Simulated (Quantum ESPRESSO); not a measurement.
# Magnetic state of CaCo2P2 from several starts

Does CaCo2P2 prefer parallel or opposed moments, or none?

Main program and level: Quantum ESPRESSO 7.5; PBE; plane waves with GBRV 1.5 PBE potentials, no spin-orbit coupling.

**Measured values to reproduce.**

For CaCo2P2, ThCr2Si2-type (literature value), “Physical Properties of Metallic Antiferromagnetic CaCo1.86As2 Single Crystals” (2014, arxiv:1402.6725) quotes earlier work: moment (ordered moment per Co, in ab plane) 0.32 ± 0.02 μB [Literature value cited for comparison].

### 1. Set-up

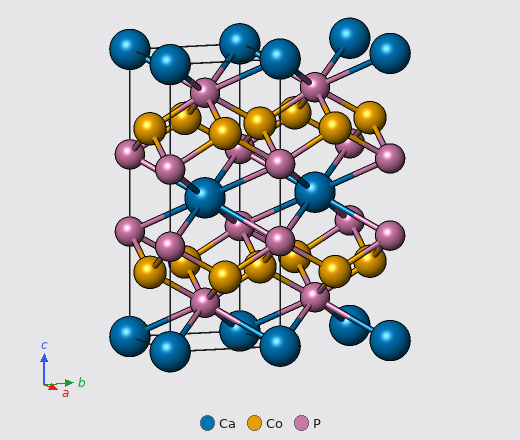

The starting structure, seen slightly off an axis (calcium blue, cobalt orange, phosphorus pink). 1×2×1 cells are drawn. This picture shows the conventional cell, with its axes. Some periodic images of atoms are drawn too.

The cell comes from Materials Project 2023-11-01, a database of computed structures, and need not be the stable phase.

### 2. Start 1: ferro ++

The signs are those of the starting moments on the seeded atoms, the atoms that are given a moment.

pw.in

```
&CONTROL
  calculation = 'scf'
  prefix = 'pwscf'
  outdir = './tmp'
  pseudo_dir = './pseudo'
  disk_io = 'nowf'
/
&SYSTEM
  ibrav = 0
  celldm(1) = 8
  nat = 5
  ntyp = 3
  ecutwfc = 40
  ecutrho = 280
  nbnd = 39
  occupations = 'smearing'
  smearing = 'fd'
  degauss = 0.00367493
  nspin = 2
  starting_magnetization(1) = 0
  starting_magnetization(2) = 0.1176
  starting_magnetization(3) = 0
/
&ELECTRONS
  conv_thr = 1d-08
  electron_maxstep = 150
  mixing_beta = 0.3
/
ATOMIC_SPECIES
Ca     40.0780 ca_pbe_v1.uspp.F.UPF
Co     58.9332 co_pbe_v1.2.uspp.F.UPF
P      30.9738 p_pbe_v1.5.uspp.F.UPF
CELL_PARAMETERS alat
  -0.4541865178583    0.4541865178583    1.1243732736236
   0.4541865178583   -0.4541865178583    1.1243732736236
   0.4541865178583    0.4541865178583   -1.1243732736236
ATOMIC_POSITIONS crystal
Ca      0.0000000000    0.0000000000    0.0000000000
Co      0.2500000000    0.7500000000    0.5000000000
Co      0.7500000000    0.2500000000    0.5000000000
P       0.6343299000    0.6343299000    0.0000000000
P       0.3656701000    0.3656701000    0.0000000000
K_POINTS automatic
12 12 12 0 0 0
```

On the command line:

```console
> OMP_NUM_THREADS=1 mpirun -n 4 pw.x -nk 4 -in pw.in > pw.out
```

The log of the run:

```text
Program PWSCF v.7.5 starts

     Message from routine setup:
     using ibrav=0 with symmetry is DISCOURAGED, use correct ibrav instead

     K-points division:     npool     =       4
     Subspace diagonalization in iterative solution of the eigenvalue problem:

     G-vector sticks info
     --------------------
     sticks:   dense  smooth     PW     G-vecs:    dense   smooth      PW
     Sum        2065    1169    425                37631    16257    3549

     Using Slab Decomposition

     bravais-lattice index     =            0
     lattice parameter (alat)  =       8.0000  a.u.
     unit-cell volume          =     475.0168 (a.u.)^3
     number of atoms/cell      =            5
     number of atomic types    =            3
     number of electrons       =        54.00
     number of Kohn-Sham states=           39
     kinetic-energy cutoff     =      40.0000  Ry
     charge density cutoff     =     280.0000  Ry
     scf convergence threshold =      1.0E-08
     mixing beta               =       0.3000
     number of iterations used =            8  plain     mixing
     Exchange-correlation=  SLA  PW   PBX  PBC
                           (   1   4   3   4   0   0   0)

     celldm(1)=   8.000000  celldm(2)=   0.000000  celldm(3)=   0.000000
     celldm(4)=   0.000000  celldm(5)=   0.000000  celldm(6)=   0.000000

     crystal axes: (cart. coord. in units of alat)
               a(1) = (  -0.454187   0.454187   1.124373 )
               a(2) = (   0.454187  -0.454187   1.124373 )
               a(3) = (   0.454187   0.454187  -1.124373 )

     reciprocal axes: (cart. coord. in units 2 pi/alat)
               b(1) = ( -0.000000  1.100869  0.444692 )
               b(2) = (  1.100869 -0.000000  0.444692 )
               b(3) = (  1.100869  1.100869  0.000000 )

     PseudoPot. # 1 for Ca read from file:
     ca_pbe_v1.uspp.F.UPF
     Pseudo is Ultrasoft + core correction, Zval = 10.0
     Generated by new atomic code, or converted to UPF format
     Using radial grid of  845 points,  6 beta functions with:
                l(1) =   0
                l(2) =   0
                l(3) =   1
                l(4) =   1
                l(5) =   2
                l(6) =   2
     Q(r) pseudized with  8 coefficients,  rinner =    1.500   1.500   1.500
                                                       1.500   1.500

     PseudoPot. # 2 for Co read from file:
     co_pbe_v1.2.uspp.F.UPF
     Pseudo is Ultrasoft + core correction, Zval = 17.0
     Generated by new atomic code, or converted to UPF format
     Using radial grid of  863 points,  6 beta functions with:
                l(1) =   0
                l(2) =   0
                l(3) =   1
                l(4) =   1
                l(5) =   2
                l(6) =   2
     Q(r) pseudized with  8 coefficients,  rinner =    1.200   1.200   1.200
                                                       1.200   1.200

     PseudoPot. # 3 for P  read from file:
     p_pbe_v1.5.uspp.F.UPF
     Pseudo is Ultrasoft + core correction, Zval =  5.0
     Generated by new atomic code, or converted to UPF format
     Using radial grid of  903 points,  6 beta functions with:
                l(1) =   0
                l(2) =   0
                l(3) =   1
                l(4) =   1
                l(5) =   2
                l(6) =   2
     Q(r) pseudized with  8 coefficients,  rinner =    1.300   1.300   1.300
                                                       1.300   1.300

     atomic species   valence    mass     pseudopotential
     Ca               10.00    40.07800     Ca( 1.00)
     Co               17.00    58.93320     Co( 1.00)
     P                 5.00    30.97380     P ( 1.00)

     Starting magnetic structure
     atomic species   magnetization
     Ca              0.000
     Co              0.118
     P               0.000

     16 Sym. Ops., with inversion, found

   Cartesian axes

     site n.     atom                  positions (alat units)
         1        Ca     tau(   1) = (   0.0000000   0.0000000   0.0000000  )
         2        Co     tau(   2) = (   0.4541865   0.0000000   0.5621866  )
         3        Co     tau(   3) = (   0.0000000   0.4541865   0.5621866  )
         4        P      tau(   4) = (   0.0000000  -0.0000000   1.4264472  )
         5        P      tau(   5) = (  -0.0000000  -0.0000000   0.8222994  )

     number of k points=   163  Fermi-Dirac smearing, width (Ry)=  0.0037

     Number of k-points >= 100: set verbosity='high' to print them.

     Dense  grid:    37631 G-vectors     FFT dimensions: (  60,  60,  60)

     Smooth grid:    16257 G-vectors     FFT dimensions: (  45,  45,  45)

     Check: negative core charge=   -0.000022
     Generating pointlists ...
     new r_m :   0.2928 (alat units)  2.3423 (a.u.) for type    1
     new r_m :   0.2159 (alat units)  1.7272 (a.u.) for type    2
     new r_m :   0.2159 (alat units)  1.7272 (a.u.) for type    3

     Initial potential from superposition of free atoms

     starting charge      51.9942, renormalised to      54.0000
     Starting wfcs are   44 randomized atomic wfcs

     Self-consistent Calculation

     iteration #  1     ecut=    40.00 Ry     beta= 0.30
     Davidson diagonalization with overlap
     ethr =  1.00E-02,  avg # of iterations =  4.7

     total energy              =    -694.74034417 Ry
     estimated scf accuracy    <      22.70351096 Ry

     total magnetization       =     2.18 Bohr mag/cell
     absolute magnetization    =     2.50 Bohr mag/cell

     iteration #  2     ecut=    40.00 Ry     beta= 0.30
     Davidson diagonalization with overlap
     ethr =  1.00E-02,  avg # of iterations =  3.0

     total energy              =    -701.98369642 Ry
     estimated scf accuracy    <      28.46734643 Ry

     total magnetization       =     0.17 Bohr mag/cell
     absolute magnetization    =     0.22 Bohr mag/cell

     iteration #  3     ecut=    40.00 Ry     beta= 0.30
     Davidson diagonalization with overlap
     ethr =  1.00E-02,  avg # of iterations =  2.0

     total energy              =    -702.74640321 Ry
     estimated scf accuracy    <       3.20043011 Ry

     total magnetization       =     0.87 Bohr mag/cell
     absolute magnetization    =     1.01 Bohr mag/cell

     [... further iterations left out ...]

     iteration # 13     ecut=    40.00 Ry     beta= 0.30
     Davidson diagonalization with overlap
     ethr =  6.61E-09,  avg # of iterations =  2.5

     total energy              =    -703.24678831 Ry
     estimated scf accuracy    <       0.00000272 Ry

     total magnetization       =     1.22 Bohr mag/cell
     absolute magnetization    =     1.36 Bohr mag/cell

     iteration # 14     ecut=    40.00 Ry     beta= 0.30
     Davidson diagonalization with overlap
     ethr =  5.03E-09,  avg # of iterations =  2.0

     total energy              =    -703.24678925 Ry
     estimated scf accuracy    <       0.00000007 Ry

     total magnetization       =     1.22 Bohr mag/cell
     absolute magnetization    =     1.36 Bohr mag/cell

     iteration # 15     ecut=    40.00 Ry     beta= 0.30
     Davidson diagonalization with overlap
     ethr =  1.27E-10,  avg # of iterations =  3.9

     total energy              =    -703.24678928 Ry
     estimated scf accuracy    <       0.00000003 Ry

     total magnetization       =     1.22 Bohr mag/cell
     absolute magnetization    =     1.36 Bohr mag/cell

     iteration # 16     ecut=    40.00 Ry     beta= 0.30
     Davidson diagonalization with overlap
     ethr =  5.54E-11,  avg # of iterations =  2.6

     Magnetic moment per site  (integrated on atomic sphere of radius R)
     atom   1 (R=0.293)  charge=  8.5286  magn=  0.0069
     atom   2 (R=0.216)  charge= 15.0920  magn=  0.5998
     atom   3 (R=0.216)  charge= 15.0920  magn=  0.5998
     atom   4 (R=0.216)  charge=  2.5192  magn=  0.0040
     atom   5 (R=0.216)  charge=  2.5192  magn=  0.0040

     End of self-consistent calculation

     Number of k-points >= 100: set verbosity='high' to print the bands.

     the Fermi energy is    13.6402 ev

!    total energy              =    -703.24678931 Ry
     estimated scf accuracy    <          5.5E-09 Ry
     smearing contrib. (-TS)   =      -0.00161358 Ry
     internal energy E=F+TS    =    -703.24517573 Ry

     The total energy is F=E-TS. E is the sum of the following terms:
     one-electron contribution =    -496.03247247 Ry
     hartree contribution      =     275.17511851 Ry
     xc contribution           =     -89.60413578 Ry
     ewald contribution        =    -392.78368599 Ry

     total magnetization       =     1.22 Bohr mag/cell
     absolute magnetization    =     1.36 Bohr mag/cell

     convergence has been achieved in  16 iterations

=------------------------------------------------------------------------------=
   JOB DONE.
=------------------------------------------------------------------------------=
```

Run time: 6.3 min. Hardware: 4 MPI ranks of Arm Neoverse V1, shared host; peak memory 0.91 GiB.

Spin moment in the atom's sphere by atom:

```csv
atom,spin moment in the atom's sphere (μB)
Ca1,0.007
Co2,0.600
Co3,0.600
P4,0.004
P5,0.004
```

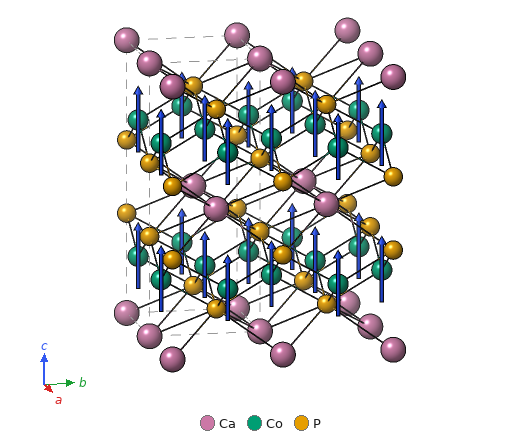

Spin moment in the atom's sphere as arrows, the longest 0.600 μB. Up and down stand for the sign. Arrows give size and sign along the axis of quantisation, drawn up and down the page. 2×2×1 conventional cells are drawn. Some periodic images of atoms are drawn too.

Read from the output:

* smearing term TS: 0.02195 eV
* magnetization: 1.217 μB
* absolute magnetization: 1.355 μB
* final state: ferromagnetic

### 3. Run 2, typed as antiferro +−

pw.in: that of step 2 with these lines changed.

```diff
@@ -11,6 +11,6 @@
   nat = 5
-  ntyp = 3
+  ntyp = 4
   ecutwfc = 40
   ecutrho = 280
-  nbnd = 39
+  nbnd = 37
   occupations = 'smearing'
@@ -21,3 +21,4 @@
   starting_magnetization(2) = 0.1176
-  starting_magnetization(3) = 0
+  starting_magnetization(3) = -0.1176
+  starting_magnetization(4) = 0
 /
@@ -30,3 +31,4 @@
 Ca     40.0780 ca_pbe_v1.uspp.F.UPF
-Co     58.9332 co_pbe_v1.2.uspp.F.UPF
+Co1    58.9332 co_pbe_v1.2.uspp.F.UPF
+Co2    58.9332 co_pbe_v1.2.uspp.F.UPF
 P      30.9738 p_pbe_v1.5.uspp.F.UPF
@@ -38,4 +40,4 @@
 Ca      0.0000000000    0.0000000000    0.0000000000
-Co      0.2500000000    0.7500000000    0.5000000000
-Co      0.7500000000    0.2500000000    0.5000000000
+Co1     0.2500000000    0.7500000000    0.5000000000
+Co2     0.7500000000    0.2500000000    0.5000000000
 P       0.6343299000    0.6343299000    0.0000000000
```

The log of the run:

```text
[banner, memory and clock lines left out]
Program PWSCF v.7.5 starts

     Message from routine setup:
     using ibrav=0 with symmetry is DISCOURAGED, use correct ibrav instead

     bravais-lattice index     =            0
     lattice parameter (alat)  =       8.0000  a.u.
     unit-cell volume          =     475.0168 (a.u.)^3
     number of atoms/cell      =            5
     number of atomic types    =            4
     number of electrons       =        54.00
     number of Kohn-Sham states=           37
     kinetic-energy cutoff     =      40.0000  Ry
     charge density cutoff     =     280.0000  Ry
     scf convergence threshold =      1.0E-08
     mixing beta               =       0.3000
     number of iterations used =            8  plain     mixing
     Exchange-correlation=  SLA  PW   PBX  PBC
                           (   1   4   3   4   0   0   0)

     celldm(1)=   8.000000  celldm(2)=   0.000000  celldm(3)=   0.000000
     celldm(4)=   0.000000  celldm(5)=   0.000000  celldm(6)=   0.000000

     crystal axes: (cart. coord. in units of alat)
               a(1) = (  -0.454187   0.454187   1.124373 )
               a(2) = (   0.454187  -0.454187   1.124373 )
               a(3) = (   0.454187   0.454187  -1.124373 )

     reciprocal axes: (cart. coord. in units 2 pi/alat)
               b(1) = ( -0.000000  1.100869  0.444692 )
               b(2) = (  1.100869 -0.000000  0.444692 )
               b(3) = (  1.100869  1.100869  0.000000 )

     PseudoPot. # 1 for Ca read from file:
     ca_pbe_v1.uspp.F.UPF
     Pseudo is Ultrasoft + core correction, Zval = 10.0

     PseudoPot. # 2 for Co read from file:
     co_pbe_v1.2.uspp.F.UPF
     Pseudo is Ultrasoft + core correction, Zval = 17.0

     PseudoPot. # 3 for Co read from file:
     co_pbe_v1.2.uspp.F.UPF
     Pseudo is Ultrasoft + core correction, Zval = 17.0

     PseudoPot. # 4 for P  read from file:
     p_pbe_v1.5.uspp.F.UPF
     Pseudo is Ultrasoft + core correction, Zval =  5.0

     atomic species   valence    mass     pseudopotential
     Ca               10.00    40.07800     Ca( 1.00)
     Co1              17.00    58.93320     Co( 1.00)
     Co2              17.00    58.93320     Co( 1.00)
     P                 5.00    30.97380     P ( 1.00)

     Starting magnetic structure
     atomic species   magnetization
     Ca              0.000
     Co1             0.118
     Co2            -0.118
     P               0.000

      8 Sym. Ops. (no inversion) found

   Cartesian axes

     site n.     atom                  positions (alat units)
         1        Ca     tau(   1) = (   0.0000000   0.0000000   0.0000000  )
         2        Co1    tau(   2) = (   0.4541865   0.0000000   0.5621866  )
         3        Co2    tau(   3) = (   0.0000000   0.4541865   0.5621866  )
         4        P      tau(   4) = (   0.0000000  -0.0000000   1.4264472  )
         5        P      tau(   5) = (  -0.0000000  -0.0000000   0.8222994  )

     number of k points=   163  Fermi-Dirac smearing, width (Ry)=  0.0037

     Number of k-points >= 100: set verbosity='high' to print them.

     Dense  grid:    37631 G-vectors     FFT dimensions: (  60,  60,  60)

     Smooth grid:    16257 G-vectors     FFT dimensions: (  45,  45,  45)

     Check: negative core charge=   -0.000022
     Generating pointlists ...
     new r_m :   0.2928 (alat units)  2.3423 (a.u.) for type    1
     new r_m :   0.2159 (alat units)  1.7272 (a.u.) for type    2
     new r_m :   0.2159 (alat units)  1.7272 (a.u.) for type    3
     new r_m :   0.2159 (alat units)  1.7272 (a.u.) for type    4

     Initial potential from superposition of free atoms

     starting charge      51.9942, renormalised to      54.0000
     Starting wfcs are   44 randomized atomic wfcs

     Self-consistent Calculation

     iteration #  1     ecut=    40.00 Ry     beta= 0.30
     Davidson diagonalization with overlap
     ethr =  1.00E-02,  avg # of iterations =  3.9

     total energy              =    -695.30652855 Ry
     estimated scf accuracy    <      21.53123830 Ry

     total magnetization       =     0.00 Bohr mag/cell
     absolute magnetization    =     2.36 Bohr mag/cell

     iteration #  2     ecut=    40.00 Ry     beta= 0.30
     Davidson diagonalization with overlap
     ethr =  1.00E-02,  avg # of iterations =  3.0

     total energy              =    -701.90594519 Ry
     estimated scf accuracy    <      27.15424111 Ry

     total magnetization       =    -0.00 Bohr mag/cell
     absolute magnetization    =     0.22 Bohr mag/cell

     [... further iterations left out ...]

     iteration # 28     ecut=    40.00 Ry     beta= 0.30
     Davidson diagonalization with overlap
     ethr =  5.63E-11,  avg # of iterations =  3.2

     total energy              =    -703.24194205 Ry
     estimated scf accuracy    <       0.00000012 Ry

     total magnetization       =    -0.00 Bohr mag/cell
     absolute magnetization    =     0.00 Bohr mag/cell

     iteration # 29     ecut=    40.00 Ry     beta= 0.30
     Davidson diagonalization with overlap
     ethr =  5.63E-11,  avg # of iterations =  2.5

     Magnetic moment per site  (integrated on atomic sphere of radius R)
     atom   1 (R=0.293)  charge=  8.5266  magn= -0.0000
     atom   2 (R=0.216)  charge= 15.0970  magn=  0.0003
     atom   3 (R=0.216)  charge= 15.0971  magn= -0.0004
     atom   4 (R=0.216)  charge=  2.5161  magn=  0.0000
     atom   5 (R=0.216)  charge=  2.5161  magn=  0.0000

     End of self-consistent calculation

     Number of k-points >= 100: set verbosity='high' to print the bands.

     the Fermi energy is    13.6840 ev

!    total energy              =    -703.24194210 Ry
     estimated scf accuracy    <          2.8E-09 Ry
     smearing contrib. (-TS)   =      -0.00352590 Ry
     internal energy E=F+TS    =    -703.23841620 Ry

     The total energy is F=E-TS. E is the sum of the following terms:
     one-electron contribution =    -496.12523338 Ry
     hartree contribution      =     275.25600713 Ry
     xc contribution           =     -89.58550396 Ry
     ewald contribution        =    -392.78368599 Ry

     total magnetization       =    -0.00 Bohr mag/cell
     absolute magnetization    =     0.00 Bohr mag/cell

     convergence has been achieved in  29 iterations
```

Wall time 10 min (4 MPI ranks); peak memory 0.9 GiB.

Spin moment in the atom's sphere by atom:

```csv
atom,spin moment in the atom's sphere (μB)
Ca1,0.0000
Co2,0.0003
Co3,-0.0004
P4,0.0000
P5,0.0000
```

Read from the output:

```
smearing term TS       : 0.04797 eV
magnetization          : 0 μB
absolute magnetization : 0 μB
final state            : non-magnetic
```

[end of part 1 of 2]

[Logs and program files are shortened in this print: banners, set-up blocks, solver, clock and traceback lines can be left out without a mark of their own.]

[Logs are printed without paths, hosts, clocks, repeated set-up lines and the standing remarks that a program may print on its own settings, such as how far it seeks lower states.]

[Hosts, paths, dates, database ids (printed as entryN), source tags and the programs' standing remarks are cut or masked in the printed files.]

[Where a cell is said to come from a database of computed structures, the database is the Materials Project.]
